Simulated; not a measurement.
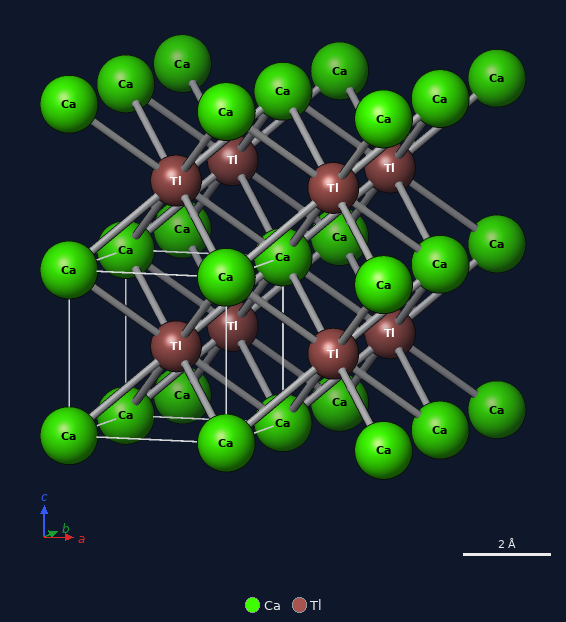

Fig. 1: The structure as given in the input (ball-and-stick view of the cell of the calculation, repeated 2 × 2 × 2, seen slightly off an axis). Near neighbours in the crystal (not all of them lie inside the picture): Ca has 8 Tl at 3.33 Å; Tl has 8 Ca at 3.33 Å.

## Single-point calculation, with input and output: CaTl

CaTl (Pm-3m, 2 atoms in the cell), computed with DFT, PBE, plane waves, PAW, no spin polarisation.

The structure derives from an entry of the Crystallography Open Database.

## Input file
```yaml
crystal:
  lattice:
    - [3.847, 0.0, 0.0]
    - [0.0, 3.847, 0.0]
    - [0.0, 0.0, 3.847]
  atoms:
    - { symbol: Ca, position: [0.0, 0.0, 0.0] }
    - { symbol: Tl, position: [0.5, 0.5, 0.5] }
basis:
  ecutwfc: 420
kpoints:
  mp_grid: { grid: [12, 12, 12] }
hamiltonian:
  xc: pbe
scf:
  occupations: { method: gaussian, width: 0.1 }
output:
  forces: true
  eigenvalues: true
  stress: true
accuracy: low
```

Run on 1 thread of Arm Neoverse V2, 24 GiB of memory available, shared host.

Launched with:
```bash
dft run input.yaml --threads 1 --pin off --max-ram 2560MiB --backend cpu --events-out ev --progress --plain --runs-dir out
```

## Log
```
Engine: dft, aarch64-unknown-linux-gnu
Pseudopotentials: kind: paw
Pseudopotential: Ca, paw, valence charge 10, recommended cutoff 420 eV (normal), Ca.paw
Pseudopotential: Tl, paw, valence charge 13, recommended cutoff 420 eV (normal), Tl.paw
Functional definition: PBE
  parameter kappa = 0.804
  parameter beta = 0.06672455060314922
  exchange = pbe_x(kappa = kappa, mu = beta*pi^2/3)
  correlation = pbe_c(beta = beta)
Crystal: 2 atoms, lattice volume = 56.933 Å³
Basis set: ecut = 420 eV, 1141 PW (Γ), exchange–correlation on 54×54×54 points (8 copies of the dense FFT grid, shifted against one another)
Bands: 16, of which v1, the nominal top of the filled ones, is band 12 counted from 1 (11 counted from 0)
Symmetry: 48 space group operations
Space group: Pm-3m (ITA 221), of the structure as read, at distance tolerance 3.8e-5 Å
k-points: 84 of 1728
Non-local potential: Ca, projectors of the file, l = 0: 3, l = 1: 2, l = 2: 2
Non-local potential: Tl, projectors of the file, l = 0: 2, l = 1: 2, l = 2: 2, l = 3: 1
PAW form: soft (Blöchl's): semilocal exchange-correlation on the pseudo side does not see the compensation charge
PAW one-centre angular grid: Ca, 110 points (default); XC on 64 Gauss nodes
PAW one-centre angular grid: Tl, 590 points (default); XC on 64 Gauss nodes
Initial density: superposition of atomic densities (neutral atoms: chi_scale 0, normalization atom), corrected by the library's trained network
Initial wavefunctions: pseudopotential atomic-orbital guess
Functional: x = pbe(κ = 0.804, μ = 0.2195149727645171), c = pbe(β = 0.06672455060314922)
SCF iter   1: F=—  HF=-13261.890385 eV  |F-HF|=—  |Δ(HF+E_count)|=         —  Δρ=1.31e-3  dr2=2.47e-3  ethr=1.77e-3  ⟨swp⟩=6.3  Hψ=7697  notcnv=0
preconditioner: auto → Kerker (q_TF=auto, 2.346 Å⁻¹)  [metal: Δε(μ)=0.034 eV  Ē_g=15.262 eV  σ=0.100 eV  W_gap=0.19  n_scr=18 (ndim 8)  ℏωp=22.6 eV  f_vac=0.000  D(μ)=1.26/eV (n_scr^D=6)]
SCF iter   2: F=—  HF=-13261.890487 eV  |F-HF|=—  |Δ(HF+E_count)|=   1.02e-4  Δρ=6.02e-4  dr2=4.52e-4  ethr=1.07e-5  ⟨swp⟩=2.6  Hψ=2839  notcnv=0
SCF iter   3: F=—  HF=-13261.890378 eV  |F-HF|=—  |Δ(HF+E_count)|=   1.09e-4  Δρ=2.55e-4  dr2=9.42e-5  ethr=1.96e-6  ⟨swp⟩=2.0  Hψ=1462  notcnv=0
SCF iter   4: F=—  HF=-13261.890327 eV  |F-HF|=—  |Δ(HF+E_count)|=   5.14e-5  Δρ=5.09e-5  dr2=9.08e-7  ethr=4.10e-7  ⟨swp⟩=2.0  Hψ=1518  notcnv=0
SCF iter   5: F=—  HF=-13261.890327 eV  |F-HF|=—  |Δ(HF+E_count)|=   7.31e-7  Δρ=1.35e-5  dr2=1.51e-7  ethr=3.95e-9  ⟨swp⟩=2.2  Hψ=2261  notcnv=0
SCF iter   6: F=-13261.890327 eV  HF=-13261.890327 eV  |F-HF|=2.40e-9  |Δ(HF+E_count)|=   2.12e-8  Δρ=2.44e-6  dr2=6.79e-9  ethr=4.35e-10  ⟨swp⟩=5.4  Hψ=4897  notcnv=0
SCF 1 converged in 6 iterations: F = -13261.890327 eV  dr2 = 6.79e-9
  greatest PAW one-centre occupation: 0.995 electrons in one spin orbital (limit 2), on the Ca atom at site 0 (counted from 0), in its partial waves of l = 0
SCF converged after 6 iterations
Free energy (F): -13261.890327 eV
Harris-Foulkes:  -13261.890327 eV  (|F-HF|=2.40e-9)
Internal energy: -13261.883924 eV  (E = F + TS)
E sigma→0 (E₀):  -13261.887126 eV
Entropy (-TS):   -0.006403 eV (-3.202 meV/atom)
Fermi energy:    9.339585 eV
--- Per-component energies (eV) ---
  E_band       = -134.821020
  E_kinetic    = 612.963673
  E_local      = -1614.220117  (includes V_loc(G=0)·N_el)
  E_nonlocal   = 379.982510
  E_hartree    = 569.581035
  E_xc         = -368.013919
  E_vxc        = -313.689990  (∫ρ·V_xc dr)
  E_paw        = -11023.531528  (= ΣΔE_a)
  E_vpaw       = -339.019427  (= ΣTr[D̂ρ^β])
  E_aug_tail   = 0.000027  (compensation charges beyond the density's cutoff)
  E_ewald      = -1818.645605
  E_smearing   = -0.006403  (= −TS)
  E_closure    = -0.000000  (closes the sum)
  Σ components = -13261.890327   (vs F -13261.890327, Δ=0.00e0)
--- Forces (eV/Å), atoms counted from 1 ---
  atom   1  Ca     0.00000000    -0.00000000    -0.00000000
  atom   2  Tl     0.00000000    -0.00000000    -0.00000000
  max |Σ_I F_I| component: 4.24e-30 eV/Å
--- Stress (GPa, compression-positive) ---
        1.416174       0.000000       0.000000
        0.000000       1.416174       0.000000
        0.000000       0.000000       1.416174
  P = ⅓ Tr σ = 1.4162 GPa (14.162 kbar)
--- Band table (eV; the first three rows and the last of 84) ---
  k-point 0: bands = ["-32.1592", "-13.1428", "-13.1428", "-13.1428", "-2.2543", "-2.2543", "-2.0570", "-2.0570", "-2.0570", "0.9358", "10.6432", "10.6432", "12.3746", "12.3746", "12.3747", "13.3728"]
  k-point 1: bands = ["-32.1588", "-13.1499", "-13.1423", "-13.1423", "-2.2526", "-2.2399", "-2.0610", "-2.0610", "-2.0562", "1.0080", "10.3340", "10.6575", "12.1211", "12.1670", "12.1670", "13.3696"]
  k-point 2: bands = ["-32.1576", "-13.1692", "-13.1410", "-13.1410", "-2.2480", "-2.2011", "-2.0718", "-2.0718", "-2.0539", "1.2213", "9.3990", "10.6974", "11.8117", "11.8117", "12.1284", "13.3608"]
  k-point 83: bands = ["-32.1410", "-13.2199", "-13.2199", "-13.2199", "-2.1964", "-2.1964", "-2.1964", "-1.8899", "-1.8899", "5.0746", "7.9578", "7.9578", "7.9578", "13.1908", "13.1908", "13.1908"]
```

## Results in brief

- outcome: converged
- space group (tolerance 0.01 Å): Pm-3m (221)
- electrons treated: 23
- free energy: −13261.8903 eV
- Fermi energy: 9.340 eV
- gap on the k-point mesh: none (metallic)
- pressure: 1.42 GPa
- largest force (length of the vector): under 0.001 eV/Å
- wall time: 3.2 s
- peak memory: 0.33 GiB

## Notes

Settings chosen away from the usual ones: accuracy set to low. These settings are looser than, or depart from, a standard set-up, so the numbers are not reference values for this system. The input asks for low accuracy. Spin–orbit coupling is left out, which matters for Tl.
